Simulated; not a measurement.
# The self-interstitial F_i (4-fold void) in BaSnF6 (R-3) at charge −1

Wanted: the geometry of F_i (4-fold void) at charge −1 in BaSnF6 (R-3), and the states that it brings. We take a cell of 64 host atoms with 1 F put in.

Calculated with an electronic-structure code; plane-wave PAW DFT, PBEsol; relaxation and single points of a defect supercell at fixed charge in a uniform background.

### 1. Starting point

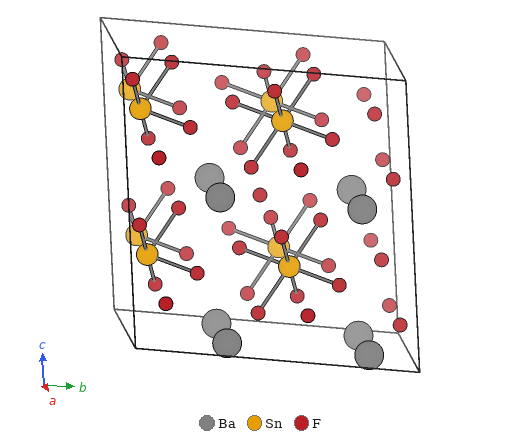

Start, viewed slightly off an axis; barium grey, tin orange, fluorine red. Bonds to atoms that aren't drawn are left out.

The cell holds 65 atoms: 8 Ba, 8 Sn and 49 F. Cell: a = 9.874 Å, b = 9.874 Å, c = 9.874 Å, α = 97.5°, β = 97.5°, γ = 97.5°. It derives from BaSnF6 (space group R-3). Nearest the centre at fractional (0.116, 0.167, 0.471): F65 at 0.00 Å, F16 at 1.90 Å, F3 at 1.94 Å, Ba9 at 1.96 Å, F12 at 1.99 Å, F37 at 2.23 Å, F6 at 2.28 Å, Sn2 at 2.84 Å. The cell carries charge −1.

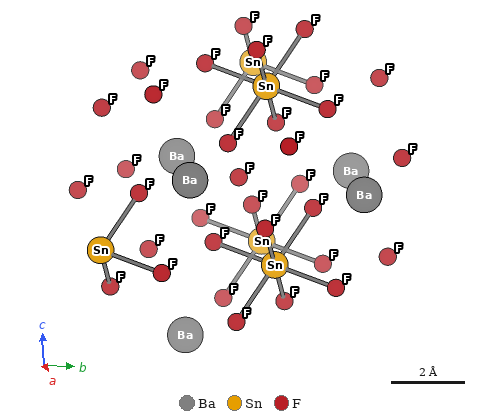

The atoms within 5 Å of the centre. Bonds to atoms that aren't drawn are left out.

Coordinates:

```xyz
65
Lattice="7.4210 4.2845 4.9054 -7.4210 4.2845 4.9054 0.0000 -8.5691 4.9054" Properties=species:S:1:pos:R:3 pbc="T T T"
Ba    0.0000    0.0000    0.0000
Sn    0.0000    0.0000    3.6791
F     0.3280   -1.5173    2.4463
F     1.1500    1.0427    2.4463
F     1.4780   -0.4746    4.9118
F    -1.1500   -1.0427    4.9118
F    -0.3280    1.5173    4.9118
F    -1.4780    0.4746    2.4463
Ba    0.0000   -4.2845    2.4527
Sn    0.0000   -4.2845    6.1318
F     0.3280   -5.8018    4.8990
F     1.1500   -3.2418    4.8990
F     1.4780   -4.7591    7.3646
F    -1.1500   -5.3272    7.3646
F    -0.3280   -2.7673    7.3646
F    -1.4780   -3.8100    4.8990
Ba   -3.7105    2.1423    2.4527
Sn   -3.7105    2.1423    6.1318
F    -3.3825    0.6250    4.8990
F    -2.5605    3.1850    4.8990
F    -2.2325    1.6677    7.3646
F    -4.8605    1.0996    7.3646
F    -4.0385    3.6596    7.3646
F    -5.1885    2.6168    4.8990
Ba   -3.7105   -2.1423    4.9054
Sn   -3.7105   -2.1423    8.5845
F    -3.3825   -3.6596    7.3518
F    -2.5605   -1.0996    7.3518
F    -2.2325   -2.6168    9.8173
F    -4.8605   -3.1850    9.8173
F    -4.0385   -0.6250    9.8173
F    -5.1885   -1.6677    7.3518
Ba    3.7105    2.1423    2.4527
Sn    3.7105    2.1423    6.1318
F     4.0385    0.6250    4.8990
F     4.8605    3.1850    4.8990
F     5.1885    1.6677    7.3646
F     2.5605    1.0996    7.3646
F     3.3825    3.6596    7.3646
F     2.2325    2.6168    4.8990
Ba    3.7105   -2.1423    4.9054
Sn    3.7105   -2.1423    8.5845
F     4.0385   -3.6596    7.3518
F     4.8605   -1.0996    7.3518
F     5.1885   -2.6168    9.8173
F     2.5605   -3.1850    9.8173
F     3.3825   -0.6250    9.8173
F     2.2325   -1.6677    7.3518
Ba    0.0000    4.2845    4.9054
Sn    0.0000    4.2845    8.5845
F     0.3280    2.7673    7.3518
F     1.1500    5.3272    7.3518
F     1.4780    3.8100    9.8173
F    -1.1500    3.2418    9.8173
F    -0.3280    5.8018    9.8173
F    -1.4780    4.7591    7.3518
Ba    0.0000    0.0000    7.3582
Sn    0.0000    0.0000   11.0372
F     0.3280   -1.5173    9.8045
F     1.1500    1.0427    9.8045
F     1.4780   -0.4746   12.2700
F    -1.1500   -1.0427   12.2700
F    -0.3280    1.5173   12.2700
F    -1.4780    0.4746    9.8045
F    -0.3833   -2.8184    3.6973
```

Screening for the image-charge correction: ε∞ = (2.44, 2.44, 2.55), ε0 = (10.54, 10.54, 10.08), from a response run on this crystal (DFPT, PBEsol) at that run's own cell.

The cell's shortest repeat is 9.9 Å.

### 2. Relaxing the atoms, PBEsol

Each atom starts 0.05 Å or so off its site in a random direction. Forces are taken at one point at (¼, ¼, ¼). The cell holds 1 electron more than the neutral one, with a uniform background that keeps it neutral on the whole.

qm1.relax/input.yaml reads:

```yaml
crystal:
  lattice:
    - [3.71051528, 2.14226698, 2.45272063]
    - [-3.71051528, 2.14226698, 2.45272063]
    - [0.0, -4.28453401, 2.45272058]
  atoms:
    - { symbol: Ba, position: [0.0, 0.0, 0.0] }
    - { symbol: Sn, position: [0.5, 0.5, 0.5] }
    - { symbol: F, position: [0.25862019, 0.17021854, 0.56854978] }
    - { symbol: F, position: [0.56854978, 0.25862019, 0.17021854] }
    - { symbol: F, position: [0.82978146, 0.43145022, 0.74137981] }
    - { symbol: F, position: [0.43145022, 0.74137981, 0.82978146] }
    - { symbol: F, position: [0.74137981, 0.82978146, 0.43145022] }
    - { symbol: F, position: [0.17021854, 0.56854978, 0.25862019] }
  supercell: [2, 2, 2]
  defects:
    - { interstitial: { symbol: F, position: [0.11578, 0.167432, 0.470505] } }
total_charge: -1
basis:
  ecutwfc: 420
  xc_grid: 2
hamiltonian:
  xc: pbesol
kpoints:
  mp_grid: { grid: [1, 1, 1], shift: [0.25, 0.25, 0.25] }
scf:
  occupations: { method: fixed }
  max_iter: 100
output:
  forces: true
  charged_corrections:
    epsilon: [2.44, 2.44, 2.55]
    static_epsilon: [10.54, 10.54, 10.08]
relax:
  f_tol: 0.02
  max_steps: 80
  random_displacement: { amplitude: 0.05, seed: 4569 }
checkpoint:
  write: "../qm1.relax.run"
  compress: false
  write_wavefunctions: true
  write_every: 100000
```

On the command line:

```console
$ dft run input.yaml --threads 4 --pin off --max-ram 7536MiB --backend cpu --events-out ev --progress --plain --runs-dir out
```

Numbers of over 12 decimals in the logs are rounded to 6 here.

Output:

```text
[... repeated set-up lines and file paths are left out, and long positions are rounded to six places ...]
Engine: dft, aarch64-unknown-linux-gnu
Pseudopotentials: kind: paw
Pseudopotential: Ba, paw, valence charge 10, recommended cutoff 420 eV (normal), Ba.paw
Pseudopotential: Sn, paw, valence charge 14, recommended cutoff 420 eV (normal), Sn.paw
Pseudopotential: F, paw, valence charge 7, recommended cutoff 420 eV (normal), F.paw
Functional definition: PBEsol
  exchange = pbesol_x
  correlation = pbesol_c
Crystal: 65 atoms, lattice volume = 935.830 Å³
Basis set: ecut = 420 eV, 18341 PW (Γ), exchange–correlation on 144×144×144 points (8 copies of the dense FFT grid, shifted against one another)
Bands: 333, of which v1, the nominal top of the filled ones, is band 268 counted from 1 (267 counted from 0)
Symmetry: 1 space group operations
k-points: 1
Non-local potential: Ba, projectors of the file, l = 0: 3, l = 1: 2, l = 2: 2, l = 3: 2
Non-local potential: Sn, projectors of the file, l = 0: 2, l = 1: 2, l = 2: 2, l = 3: 2
Non-local potential: F, projectors of the file, l = 0: 2, l = 1: 2, l = 2: 1
PAW form: soft (Blöchl's): semilocal exchange-correlation on the pseudo side does not see the compensation charge
PAW frozen core: Ba, regenerated for the run's functional, and the local potential with it (the file was generated under x = pbe(κ = 0.804, μ = 0.219515), c = pbe(β = 0.066725))
PAW frozen core: Sn, regenerated for the run's functional, and the local potential with it (the file was generated under x = pbe(κ = 0.804, μ = 0.219515), c = pbe(β = 0.066725))
PAW frozen core: F, regenerated for the run's functional, and the local potential with it (the file was generated under x = pbe(κ = 0.804, μ = 0.219515), c = pbe(β = 0.066725))
PAW one-centre angular grid: Ba, 194 points (default); XC on 64 Gauss nodes
PAW one-centre angular grid: Sn, 590 points (default); XC on 64 Gauss nodes
PAW one-centre angular grid: F, 110 points (default); XC on 64 Gauss nodes
Initial density: superposition of atomic densities (neutral atoms scaled as one to the charged cell's electrons: chi_scale 0, normalization atom), corrected by the library's trained network
Initial wavefunctions: pseudopotential atomic-orbital guess
Functional: x = pbesol(κ = 0.804, μ = 0.123457), c = pbesol(β = 0.046)
SCF iter   1: F=—  HF=-133771.720369 eV  |F-HF|=—  |Δ(HF+E_count)|=         —  Δρ=2.14e-2  dr2=3.26e0  ethr=1.77e-3  ⟨swp⟩=4.0  Hψ=1132  notcnv=0  defer=60
preconditioner: auto → Resta (q_TF=auto, 2.486 Å⁻¹)  ε∞=3.4  [insulator: Δε(μ)=2.825 eV  Ē_g=18.289 eV  n_scr=230 (ndim 8)  ℏωp=28.1 eV  f_vac=0.067  ε∞_Penn≈3.4]
SCF iter   2: F=—  HF=-133770.781433 eV  |F-HF|=—  |Δ(HF+E_count)|=   9.39e-1  Δρ=6.08e-3  dr2=2.40e-1  ethr=6.08e-4  ⟨swp⟩=3.0  Hψ=540  notcnv=0  defer=58
SCF iter   3: F=—  HF=-133770.720557 eV  |F-HF|=—  |Δ(HF+E_count)|=   6.09e-2  Δρ=2.42e-3  dr2=8.48e-2  ethr=4.49e-5  ⟨swp⟩=2.0  Hψ=621  notcnv=0  defer=63
SCF iter   4: F=—  HF=-133770.701341 eV  |F-HF|=—  |Δ(HF+E_count)|=   1.92e-2  Δρ=2.02e-3  dr2=2.62e-2  ethr=1.58e-5  ⟨swp⟩=2.0  Hψ=450  notcnv=0  defer=63
SCF iter   5: F=—  HF=-133770.693116 eV  |F-HF|=—  |Δ(HF+E_count)|=   8.23e-3  Δρ=3.43e-4  dr2=1.62e-3  ethr=4.89e-6  ⟨swp⟩=2.0  Hψ=621  notcnv=0  defer=63
SCF iter   6: F=—  HF=-133770.693265 eV  |F-HF|=—  |Δ(HF+E_count)|=   1.49e-4  Δρ=1.03e-4  dr2=1.30e-4  ethr=3.02e-7  ⟨swp⟩=2.0  Hψ=537  notcnv=0  defer=60
SCF iter   7: F=—  HF=-133770.693299 eV  |F-HF|=—  |Δ(HF+E_count)|=   3.38e-5  Δρ=5.89e-5  dr2=2.24e-5  ethr=2.43e-8  ⟨swp⟩=2.0  Hψ=537  notcnv=0  defer=62
SCF iter   8: F=-133770.693298 eV  HF=-133770.693297 eV  |F-HF|=6.37e-8  |Δ(HF+E_count)|=   1.33e-6  Δρ=1.90e-5  dr2=2.42e-6  ethr=1.87e-9  ⟨swp⟩=5.0  Hψ=1023  notcnv=0
SCF 1 converged in 8 iterations: F = -133770.693298 eV  dr2 = 2.42e-6
  greatest PAW one-centre occupation: 0.998 electrons in one spin orbital (limit 2), on the Sn atom at site 57 (counted from 0), in its partial waves of l = 2
relax step   1: F+E_penalty+E_count = -133770.69329753 eV  Δ(F+E_penalty+E_count) = +0.000e0 eV  max|allowed force component| = 3.687e0 eV/Å  Δτ_max = 0.0000 Å  (8 SCF iters, dr2 threshold 1.00e-5 eV, accepted)
[... the SCF cycles and remarks between the steps are left out from here to the last step ...]
relax step   2: F+E_penalty+E_count = -133773.60949961 eV  Δ(F+E_penalty+E_count) = -2.916e0 eV  max|allowed force component| = 1.761e0 eV/Å  Δτ_max = 0.1950 Å  (6 SCF iters, dr2 threshold 1.00e-4 eV, accepted)
relax step   3: F+E_penalty+E_count = -133774.97417105 eV  Δ(F+E_penalty+E_count) = -1.365e0 eV  max|allowed force component| = 9.854e-1 eV/Å  Δτ_max = 0.1950 Å  (6 SCF iters, dr2 threshold 1.00e-4 eV, accepted)
relax step   4: F+E_penalty+E_count = -133775.52146348 eV  Δ(F+E_penalty+E_count) = -5.473e-1 eV  max|allowed force component| = 8.251e-1 eV/Å  Δτ_max = 0.1930 Å  (7 SCF iters, dr2 threshold 1.00e-4 eV, accepted)
relax step   5: F+E_penalty+E_count = -133775.80078519 eV  Δ(F+E_penalty+E_count) = -2.793e-1 eV  max|allowed force component| = 4.306e-1 eV/Å  Δτ_max = 0.2000 Å  (6 SCF iters, dr2 threshold 1.00e-4 eV, accepted)
relax step   6: F+E_penalty+E_count = -133775.88317689 eV  Δ(F+E_penalty+E_count) = -8.239e-2 eV  max|allowed force component| = 1.343e-1 eV/Å  Δτ_max = 0.1783 Å  (6 SCF iters, dr2 threshold 5.05e-5 eV, accepted)
relax step   7: F+E_penalty+E_count = -133775.89899820 eV  Δ(F+E_penalty+E_count) = -1.582e-2 eV  max|allowed force component| = 3.894e-2 eV/Å  Δτ_max = 0.1628 Å  (7 SCF iters, dr2 threshold 1.76e-6 eV, accepted)
relax step   8: F+E_penalty+E_count = -133775.89857893 eV  Δ(F+E_penalty+E_count) = +4.193e-4 eV  max|allowed force component| = 1.898e-1 eV/Å  Δτ_max = 0.1951 Å  (9 SCF iters, rejected (line search))
relax step   9: F+E_penalty+E_count = -133775.90498779 eV  Δ(F+E_penalty+E_count) = -5.990e-3 eV  max|allowed force component| = 2.644e-2 eV/Å  Δτ_max = 0.0928 Å  (8 SCF iters, accepted)
relax step  10: F+E_penalty+E_count = -133775.90722661 eV  Δ(F+E_penalty+E_count) = -2.239e-3 eV  max|allowed force component| = 5.576e-2 eV/Å  Δτ_max = 0.0975 Å  (8 SCF iters, accepted)
relax step  11: F+E_penalty+E_count = -133775.90862483 eV  Δ(F+E_penalty+E_count) = -1.398e-3 eV  max|allowed force component| = 3.674e-2 eV/Å  Δτ_max = 0.0293 Å  (6 SCF iters, dr2 threshold 1.43e-6 eV, accepted)
relax step  12: F+E_penalty+E_count = -133775.91010393 eV  Δ(F+E_penalty+E_count) = -1.479e-3 eV  max|allowed force component| = 1.011e-2 eV/Å  Δτ_max = 0.0305 Å  (6 SCF iters, dr2 threshold 5.86e-7 eV, accepted)
iter 1 solved again at ethr=4.92e-11 eV; its pass at ethr=3.10e-3 eV (dr2=2.64e-7 eV) is discarded
SCF iter   1: F=—  HF=-133775.910078 eV  |F-HF|=—  |Δ(HF+E_count)|=         —  Δρ=6.04e-6  dr2=2.64e-7  ethr=4.92e-11  ⟨swp⟩=1.0  Hψ=820  notcnv=0  defer=57
SCF iter   2: F=-133775.910104 eV  HF=-133775.910104 eV  |F-HF|=1.74e-8  |Δ(HF+E_count)|=   2.61e-5  Δρ=2.37e-6  dr2=6.38e-8  ethr=1.87e-11  ⟨swp⟩=3.0  Hψ=1261  notcnv=0
SCF 13 converged in 2 iterations: F = -133775.910104 eV  dr2 = 6.38e-8
relax step  13: F+E_penalty+E_count = -133775.91010402 eV  Δ(F+E_penalty+E_count) = -9.703e-8 eV  max|allowed force component| = 1.017e-2 eV/Å  Δτ_max = 0.0000 Å  (2 SCF iters, accepted)
NSCF: frozen V_eff on 1 k-points
the band table was solved once a step of the walk had ended and its energy, with any forces and stress, was formed, with the checks that follow a solve (1473 applications of the Hamiltonian). They found nothing against the state; [...]
SCF converged after 2 iterations
Free energy (F): -133775.910104 eV
Harris-Foulkes:  -133775.910104 eV  (|F-HF|=1.74e-8)
Internal energy: -133775.910104 eV  (E = F + TS)
E sigma→0 (E₀):  -133775.910104 eV
Fermi energy:    4.633168 eV
--- Per-component energies (eV) ---
  E_band       = -2776.177981
  E_kinetic    = 12981.343970
  E_local      = -40630.122889  (includes V_loc(G=0)·N_el)
  E_nonlocal   = 3866.259605
  E_hartree    = 17170.623893
  E_xc         = -8202.717035
  E_vxc        = -6812.278522  (∫ρ·V_xc dr)
  E_paw        = -83240.092425  (= ΣΔE_a)
  E_vpaw       = -6522.726971  (= ΣTr[D̂ρ^β])
  E_aug_tail   = 0.099316  (compensation charges beyond the density's cutoff)
  E_ewald      = -35726.874412
  E_core_change = 5.569872  (= ΣΔE_core)
  E_smearing   = -0.000000  (= −TS)
  E_closure    = 0.000000  (closes the sum)
  E_deformation_potential = -14.491096  (in the stress; not in F)
  Σ components = -133775.910104   (vs F -133775.910104, Δ=0.00e0)
--- Forces (eV/Å), atoms counted from 1 ---
  atom   1  Ba     0.00335982     0.00273699     0.00153143
  atom   2  Sn     0.00944896     0.00320118    -0.01016758
  atom   3  F     -0.00271243     0.00155399     0.00413153
  [... 2 atoms left out ...]
  atom   6  F      0.00224839     0.00140809     0.00112345
  [... 2 atoms left out ...]
  atom   9  Ba     0.00075595    -0.00457067     0.00140022
  atom  10  Sn     0.00077033    -0.00229141    -0.00453223
  [... 1 atom left out ...]
  atom  12  F     -0.00238054     0.00050623     0.00150523
  [... 3 atoms left out ...]
  atom  16  F     -0.00169176     0.00235551     0.00177859
  [... 5 atoms left out ...]
  atom  22  F     -0.00162686    -0.00260310    -0.00096461
  [... 14 atoms left out ...]
  atom  37  F      0.00094984    -0.00182692     0.00028271
  [... 27 atoms left out ...]
  atom  65  F     -0.00102589     0.00614562     0.00180025
  max |Σ_I F_I| component: 1.09e-4 eV/Å
--- Charged-cell corrections in eV (Makov–Payne, q = -1.000 e, ε = [10.540, 10.540, 10.080]) ---
  F (periodic)     = -133775.910104  (uncorrected; the corrections below are reported, never added to it)
  E_corr1          = +0.201651  (monopole, q²α_M/2ε̄L, of the cell on which ε is isotropic)
  F Makov-Payne    = -133775.708453  (F + E_corr1; no measured alignment; for a localised charge, not one spread in a band: unchecked)
  no potential alignment in this run, which stands beside a crystal: run the host's input off dft write-host-input, and read the two finished runs by dft place-levels (neither reads a slab, a wire or a sheet, whose cell leaves a vacuum)
--- Band table (eV) ---
  k-point 0: bands = ["-19.6440", "-19.6148", "-19.6038", "-19.5204", [... 325 left out ...] "15.1115", "15.2223", "15.2868", "15.3874"]
--- Relaxed structure (13 steps of the walk, 12 accepted, 0 SCFs on fresh bases) ---
  F+E_penalty+E_count = -133775.91010402 eV   max|allowed force component| = 1.017e-2 eV/Å
  atoms:
    - { symbol: Ba, position: [-0.016495, -0.005239, -0.013469] }
    - { symbol: Sn, position: [0.246202, 0.234241, 0.258450] }
    - { symbol: F, position: [0.155446, 0.032065, 0.191627] }
    [... 2 atoms left out ...]
    - { symbol: F, position: [0.226973, 0.401196, 0.404719] }
    [... 2 atoms left out ...]
    - { symbol: Ba, position: [-0.004237, -0.001276, 0.507335] }
    - { symbol: Sn, position: [0.254253, 0.251921, 0.756547] }
    [... 1 atom left out ...]
    - { symbol: F, position: [0.306430, 0.121186, 0.612747] }
    [... 3 atoms left out ...]
    - { symbol: F, position: [0.086979, 0.286536, 0.641025] }
    [... 5 atoms left out ...]
    - { symbol: F, position: [0.209196, 0.878980, 0.411229] }
    [... 14 atoms left out ...]
    - { symbol: F, position: [0.904695, 0.214402, 0.380391] }
    [... 27 atoms left out ...]
    - { symbol: F, position: [0.148160, 0.162353, 0.406085] }
```

It took 3.4 min on 4 threads of Arm Neoverse V1, shared host; peak memory 2 GiB.

The steps of the relaxation:

```csv
step,energy less that of the first step (eV),largest force component (eV/Å)
1,0.0000,3.6870
2,-2.9162,1.7610
3,-4.2809,0.9854
4,-4.8282,0.8251
5,-5.1075,0.4306
6,-5.1899,0.1343
7,-5.2057,0.0389
8,-5.2053,0.1898
9,-5.2117,0.0264
10,-5.2139,0.0558
11,-5.2153,0.0367
12,-5.2168,0.0101
13,-5.2168,0.0102
```

Relaxation step 8 was tried and not accepted.

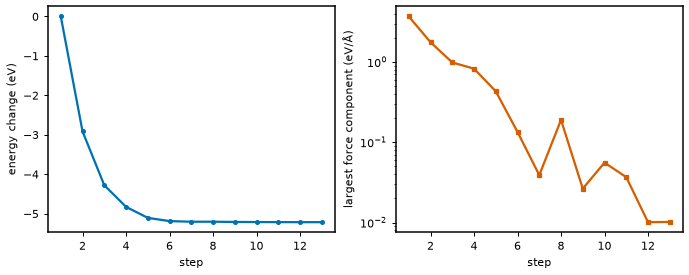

Energy and largest force along the relaxation.

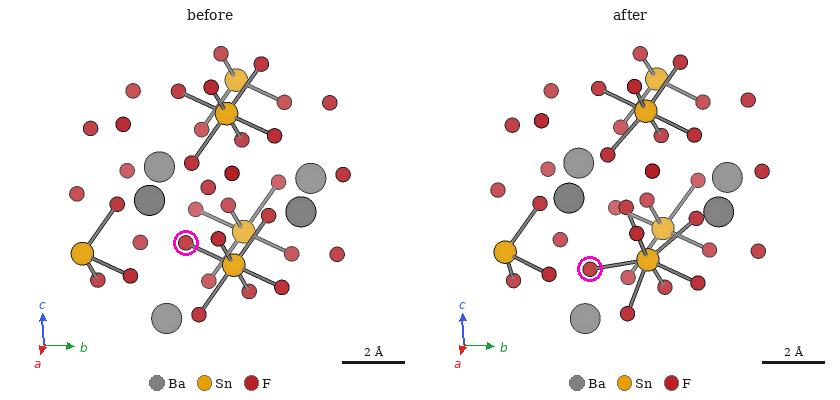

Before and after: the atoms that start within 5 Å of the centre. F3, which moves most, is ringed if it is among them. Bonds to atoms that aren't drawn are left out.

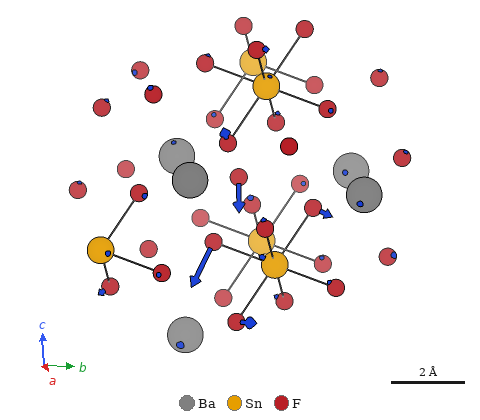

Displacements in the relaxation from the typed sites near the centre, exaggerated, the mean shift taken out; the longest in the cell stands for 1.07 Å. Bonds to atoms that aren't drawn are left out.

The atoms that moved most (Å, from the sites as typed, ahead of the random displacement, the mean shift of all atoms taken out):

```csv
atom,dx,dy,dz,length
F3,0.584,0.682,-0.590,1.074
F65,0.274,0.673,-0.186,0.750
F4,0.081,0.286,0.424,0.518
F12,0.221,-0.173,0.201,0.345
F6,-0.147,0.270,0.151,0.342
F24,0.046,0.004,-0.195,0.200
Ba1,-0.088,0.026,-0.177,0.199
Sn2,0.085,-0.153,-0.058,0.184
```

The largest force component ends at 0.0102 eV/Å, within the tolerance of 0.02 eV/Å. The energy fell by 5.22 eV, counted from the randomly displaced start.

Neighbours of F65 at the end:

```csv
atom,distance (Å)
Sn2,2.006
F3,2.345
F6,2.388
Ba9,2.460
F37,2.511
F12,2.515
F16,2.658
F5,2.691
```

[end of part 1 of 2]

[Logs are printed without paths, hosts, clocks, repeated set-up lines and the standing remarks that a program may print on its own settings, such as how far it seeks lower states.]

[Hosts, paths, dates, database ids (printed as entryN), source tags and the programs' standing remarks are cut or masked in the printed files.]

[A defect's name tells the site on which it was built; relaxed atoms can leave that site.]

[For some hosts the program warned that the k-mesh of the response run may be too coarse for force constants and the static dielectric constant; such warnings are not shown here.]
